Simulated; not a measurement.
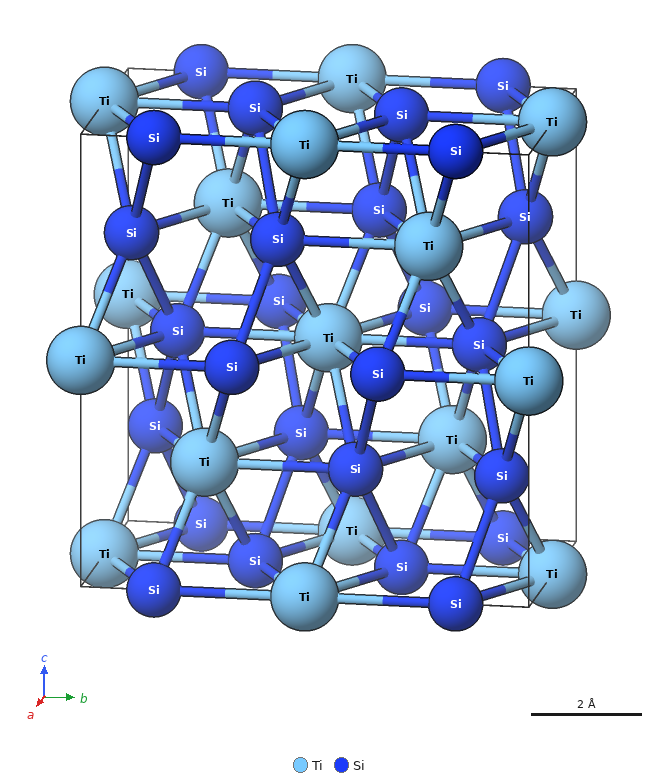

**Figure 1.** The structure as given in the input (ball-and-stick view of the cell 4 times as large as that of the calculation, set on its symmetry axes, seen slightly off an axis).

# Single-point calculation, with input and output: TiSi2

System: TiSi2 (Fddd, 6 atoms in the cell).
Method: DFT, PBE, plane waves, PAW, no spin polarisation.

The structure derives from an entry of the Crystallography Open Database.

**What the program printed**
```
Warning: basis.ecutwfc = 240 eV is below the records' recommended 420 eV, and the density's cutoff is lower with it unless basis.ecutrho_ratio is high enough to keep the records' density cutoff: compare with a run at a higher cutoff
scf.n_extra_bands = 15 over 20 filled bands (N_el = 40.0): the run solves 35 bands
Engine: dft, x86_64-unknown-linux-gnu
Pseudopotentials: kind: paw
Pseudopotential: Ti, paw, valence charge 12, recommended cutoff 420 eV (normal), Ti.paw
Pseudopotential: Si, paw, valence charge 4, recommended cutoff 420 eV (normal), Si.paw
Functional definition: PBE
  parameter kappa = 0.804
  parameter beta = 0.06672455060314922
  exchange = pbe_x(kappa = kappa, mu = beta*pi^2/3)
  correlation = pbe_c(beta = beta)
Crystal: 6 atoms, lattice volume = 85.958 Å³
Basis set: ecut = 240 eV, 723 PW (Γ), exchange–correlation on 64×50×50 points (8 copies of the dense FFT grid, shifted against one another)
Bands: 35, of which v1, the nominal top of the filled ones, is band 20 counted from 1 (19 counted from 0)
Symmetry: 8 space group operations
Space group: Fddd (ITA 70), of the structure as read, at distance tolerance 4.4e-5 Å
k-points: 171 of 1000
Non-local potential: Ti, projectors of the file, l = 0: 3, l = 1: 2, l = 2: 3, l = 3: 1
Non-local potential: Si, projectors of the file, l = 0: 2, l = 1: 2, l = 2: 2
PAW form: soft (Blöchl's): semilocal exchange-correlation on the pseudo side does not see the compensation charge
PAW one-centre angular grid: Ti, 590 points (default); XC on 64 Gauss nodes
PAW one-centre angular grid: Si, 110 points (default); XC on 64 Gauss nodes
Initial density: superposition of atomic densities (neutral atoms: chi_scale 0, normalization atom), corrected by the library's trained network
Initial wavefunctions: pseudopotential atomic-orbital guess
Functional: x = pbe(κ = 0.804, μ = 0.2195149727645171), c = pbe(β = 0.06672455060314922)
SCF iter   1: F=—  HF=-7542.931558 eV  |F-HF|=—  |Δ(HF+E_count)|=         —  Δρ=2.20e-2  dr2=2.25e-1  ethr=1.77e-3  ⟨swp⟩=5.6  Hψ=26956  notcnv=0  defer=37
preconditioner: auto → Kerker (q_TF=auto, 2.402 Å⁻¹)  [metal: Δε(μ)=0.008 eV  Ē_g=8.364 eV  σ=0.150 eV  W_gap=0.01  n_scr=16 (ndim 8)  ℏωp=19.6 eV  f_vac=0.000  D(μ)=2.10/eV (n_scr^D=12)]
SCF iter   2: F=—  HF=-7542.816596 eV  |F-HF|=—  |Δ(HF+E_count)|=   1.15e-1  Δρ=9.23e-3  dr2=3.21e-2  ethr=5.62e-4  ⟨swp⟩=3.0  Hψ=12883  notcnv=0  defer=264
SCF iter   3: F=—  HF=-7542.798871 eV  |F-HF|=—  |Δ(HF+E_count)|=   1.77e-2  Δρ=1.40e-3  dr2=1.76e-3  ethr=8.03e-5  ⟨swp⟩=2.0  Hψ=11203  notcnv=0  defer=264
SCF iter   4: F=—  HF=-7542.798761 eV  |F-HF|=—  |Δ(HF+E_count)|=   1.10e-4  Δρ=2.13e-4  dr2=4.34e-5  ethr=4.41e-6  ⟨swp⟩=2.4  Hψ=7249  notcnv=0  defer=264
SCF iter   5: F=—  HF=-7542.798729 eV  |F-HF|=—  |Δ(HF+E_count)|=   3.21e-5  Δρ=5.10e-5  dr2=3.24e-6  ethr=1.09e-7  ⟨swp⟩=1.5  Hψ=6964  notcnv=0  defer=282
SCF iter   6: F=-7542.798729 eV  HF=-7542.798729 eV  |F-HF|=6.52e-8  |Δ(HF+E_count)|=   4.88e-7  Δρ=8.79e-6  dr2=8.67e-8  ethr=2.50e-10  ⟨swp⟩=10.4  Hψ=33520  notcnv=0
SCF 1 converged in 6 iterations: F = -7542.798729 eV  dr2 = 8.67e-8
  greatest PAW one-centre occupation: 1.034 electrons in one spin orbital (limit 2), on the Ti atom at site 1 (counted from 0), in its partial waves of l = 1
```

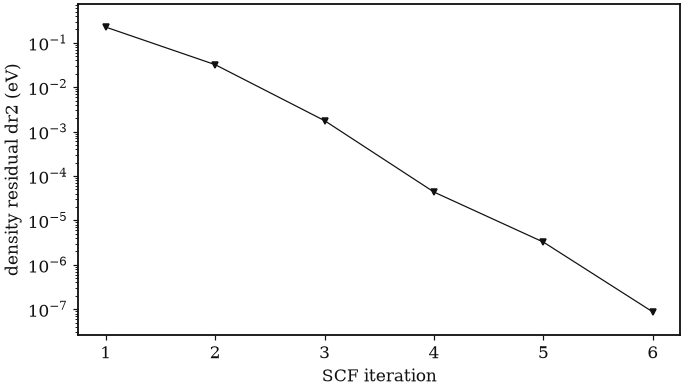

**Figure 2.** Convergence of the self-consistent field: density residual dr2 against the SCF iteration. The residual falls at every step.

```
NSCF: frozen V_eff on 116 k-points
NSCF: frozen V_eff on 512 k-points
SCF converged after 6 iterations
Free energy (F): -7542.798729 eV
Harris-Foulkes:  -7542.798729 eV  (|F-HF|=6.52e-8)
Internal energy: -7542.633998 eV  (E = F + TS)
E sigma→0 (E₀):  -7542.716364 eV
Entropy (-TS):   -0.164730 eV (-27.455 meV/atom)
Fermi energy:    12.319716 eV
--- Per-component energies (eV) ---
  E_band       = -234.187459
  E_kinetic    = 724.516768
  E_local      = -2050.688300  (includes V_loc(G=0)·N_el)
  E_nonlocal   = 116.315638
  E_hartree    = 889.344564
  E_xc         = -424.085240
  E_vxc        = -442.165945  (∫ρ·V_xc dr)
  E_paw        = -4148.232054  (= ΣΔE_a)
  E_vpaw       = -360.872020  (= ΣTr[D̂ρ^β])
  E_aug_tail   = 0.004586  (compensation charges beyond the density's cutoff)
  E_ewald      = -2649.809961
  E_smearing   = -0.164730  (= −TS)
  E_closure    = 0.000000  (closes the sum)
  Σ components = -7542.798729   (vs F -7542.798729, Δ=0.00e0)
--- Forces (eV/Å), atoms counted from 1 ---
  atom   1  Ti     0.00000000     0.00000000     0.00000000
  atom   2  Ti    -0.00000000     0.00000000     0.00000000
  atom   3  Si     0.00000000     0.00012122     0.00000000
  atom   4  Si     0.00000000    -0.00012122    -0.00000000
  atom   5  Si     0.00000000    -0.00012122     0.00000000
  atom   6  Si     0.00000000     0.00012122     0.00000000
  max |Σ_I F_I| component: 0.00e0 eV/Å
--- Stress (GPa, compression-positive) ---
        0.004385       0.000000       0.000000
        0.000000       0.000992       0.000000
        0.000000       0.000000      -0.007099
  P = ⅓ Tr σ = -0.0006 GPa (-0.006 kbar)
--- Band table (eV; the first three rows and the last of 171) ---
  k-point 0: bands = ["-44.5870", "-44.5610", "-20.7833", "-20.7408", "-20.6901", "-20.6898", "-20.6890", "-20.6858", "-0.1662", "5.6897", "6.4679", "7.0250", "7.4117", "8.5010", "8.6226", "9.8731", "10.1110", "10.2266", "10.5186", "10.9409", "11.3810", "14.2841", "15.2800", "15.5181", "15.6304", "15.7430", "15.8856", "15.9116", "15.9468", "16.2107", "16.4118", "16.8117", "17.0676", "19.0976", "19.1443"]
  k-point 1: bands = ["-44.5856", "-44.5626", "-20.7876", "-20.7760", "-20.6968", "-20.6844", "-20.6775", "-20.6684", "-0.0632", "5.5330", "6.0611", "6.8929", "7.6734", "8.5154", "8.8106", "9.7667", "10.0185", "10.2001", "10.9228", "10.9889", "11.3851", "14.1863", "15.2315", "15.3271", "15.5431", "15.6096", "15.7373", "15.9433", "16.0604", "16.5083", "16.7143", "16.9931", "17.2932", "19.1865", "19.4947"]
  k-point 2: bands = ["-44.5838", "-44.5646", "-20.7993", "-20.7829", "-20.7154", "-20.6820", "-20.6755", "-20.6568", "0.2395", "5.1839", "5.2779", "6.7867", "7.6829", "8.4410", "9.2925", "9.4187", "10.3892", "10.4902", "11.1410", "11.1980", "11.6177", "13.9147", "14.9770", "15.0564", "15.1941", "15.3130", "15.7780", "16.1708", "16.3313", "16.8808", "17.3164", "17.8287", "17.9629", "19.3382", "19.5823"]
  k-point 170: bands = ["-44.5735", "-44.5735", "-20.7393", "-20.7393", "-20.7312", "-20.7312", "-20.6651", "-20.6651", "1.7546", "1.7546", "7.2587", "7.2587", "7.4988", "7.4988", "9.4333", "9.4333", "10.7272", "10.7272", "11.3615", "11.3615", "13.0912", "13.0912", "15.4286", "15.4286", "15.5920", "15.5920", "15.7916", "15.7916", "15.9459", "15.9459", "16.7291", "16.7291", "18.4238", "18.4238", "19.6117"]
--- Löwdin populations: 6 sites ---
  site symbol       q [e]
     0     Ti     11.6252
     1     Ti     11.6252
     2     Si      4.0841
     3     Si      4.0841
     4     Si      4.0841
     5     Si      4.0841
  spilling = 0.010334 (of n_electrons = 40.000000)
--- Bader charges: 6 sites ---
  site symbol  charge [e]  shift [e]
     0     Ti      1.2919     0.0043
     1     Ti      1.2919     0.0043
     2     Si     -0.6460     0.0022
     3     Si     -0.6459     0.0021
     4     Si     -0.6461     0.0022
     5     Si     -0.6458     0.0021
  estimated error of the sums over rays = 1.1e-3 e
```

**File bader_charges.tsv**
```
# site	symbol	x_ang	y_ang	z_ang	partial_charge_e	electrons	volume_ang3	relative_density_drop	shared_charge_e	partial_wave_shift_e
# quadrature_error_electrons = 1.1e-3
0	Ti	3.6255	6.2417	6.4101	1.29187	20.70813	9.58	-	1.29187	0.00428
1	Ti	2.4170	4.1612	4.2734	1.29191	20.70809	9.58	-	1.29191	0.00428
2	Si	1.2085	0.7222	2.1367	-0.64595	14.64595	16.70	-	-0.64595	0.00215
3	Si	1.2085	3.4390	2.1367	-0.64586	14.64586	16.70	-	-0.64586	0.00213
4	Si	2.4170	1.3584	4.2734	-0.64612	14.64612	16.70	-	-0.64612	0.00215
5	Si	2.4170	6.9639	4.2734	-0.64584	14.64584	16.70	-	-0.64584	0.00213
```

This output came from the following input.

**Input file**
```yaml
crystal:
  lattice:
    - [0.0, 4.1611566146, 4.2733737112]
    - [2.4169745613, 0.0, 4.2733737112]
    - [2.4169745613, 4.1611566146, 0.0]
  atoms:
    - { symbol: Ti, position: [0.75, 0.75, 0.75] }
    - { symbol: Ti, position: [0.5, 0.5, 0.5] }
    - { symbol: Si, position: [0.0867764252, 0.4132235748, 0.0867764252] }
    - { symbol: Si, position: [0.4132235748, 0.0867764252, 0.4132235748] }
    - { symbol: Si, position: [0.1632235748, 0.8367764252, 0.1632235748] }
    - { symbol: Si, position: [0.8367764252, 0.1632235748, 0.8367764252] }
basis:
  ecutwfc: 240.0
kpoints:
  mp_grid: { grid: [10, 10, 10] }
  band_path:
    path:
      - [[0.0, 0.0, 0.0], [0.5, 0.0, 0.5], [1.0, 0.5, 0.5], [0.5, 0.5, 0.0], [0.0, 0.0, 0.0], [0.0, 0.41431718, 0.41431718]]
      - [[1.0, 0.58568282, 0.58568282], [1.0, 0.5, 0.5]]
      - [[0.5, 0.0, 0.5], [0.5, 0.24562846, 0.74562846]]
      - [[0.5, 0.75437154, 0.25437154], [0.5, 0.5, 0.0]]
    npoints: 14
hamiltonian:
  xc: pbe
scf:
  occupations: { method: fermi_dirac, width: 0.15 }
  n_extra_bands: 15
output:
  forces: true
  stress: true
  eigenvalues: true
  populations: true
  dos: { projected: true, de: 0.02, nscf_kmesh: { grid: [15, 15, 15] } }
  bader: true
  write_density: true
  write_potential: true
  elf: true
  volumetric_format: npy
```

Command:
```bash
dft run input.yaml --threads 1 --pin off --max-ram 2560MiB --backend cpu --events-out ev --progress --plain --runs-dir out
```

**Key numbers**

| quantity | value |
| --- | --- |
| outcome | converged |
| space group (tolerance 0.01 Å) | Fddd (70) |
| electrons treated | 40 |
| free energy | −7542.7987 eV |
| Fermi energy | 12.320 eV |
| gap on the k-point mesh | none (metallic) |
| pressure | 0.00 GPa |
| largest force (length of the vector) | under 0.001 eV/Å |
| hardware | 1 thread of Intel Xeon (Granite Rapids), 192 GiB of memory available, shared host |
| wall time | 79 s |
| peak memory | 0.65 GiB |

These settings are looser than, or depart from, a standard set-up, so the numbers are not reference values for this system. Results for this metal are sensitive to the k-point mesh. The program warns: the cutoff is below the recommended one.
